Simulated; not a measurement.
# Lattice vibrations of Lu along high-symmetry lines

Lu (space group P6₃/mmc, No. 194); a = 3.505 Å and c = 5.463 Å. The plot shows phonons computed with PBE by linear response on a 6 × 6 × 3 mesh of wavevectors, at the computed lattice constants. Dots mark the points of the path between which the lines are smooth curves.

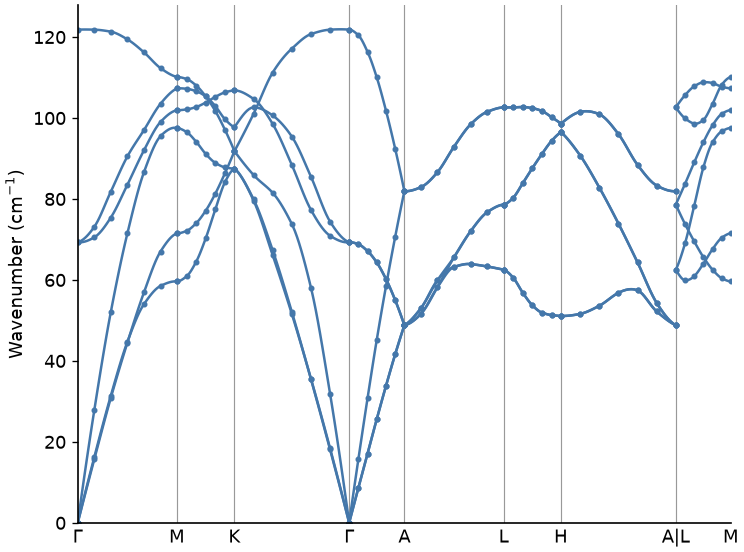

The primitive cell holds two atoms, which makes six branches: three acoustic ones and three optical ones. On the lines shown the spectrum ends at 122 cm⁻¹, at Γ. Along Γ–A, for example, the two lowest branches coincide: they are the transverse acoustic pair, which reaches 48.8 cm⁻¹ at A. Next to Γ, towards M, the slopes of the three acoustic branches are 1.7, 1.8 and 3.0 km/s; these are the speeds of sound in that direction.

Measured cost: 5.3 min on 1 × NVIDIA GB200 with 16 threads of Arm Neoverse V2, shared host (DFPT phonons and electron-phonon coupling, PBE, Lu, 2 atoms, k-mesh 18×18×9, cutoff 420 eV, q-mesh 6×6×3, dense mesh 36×36×20).
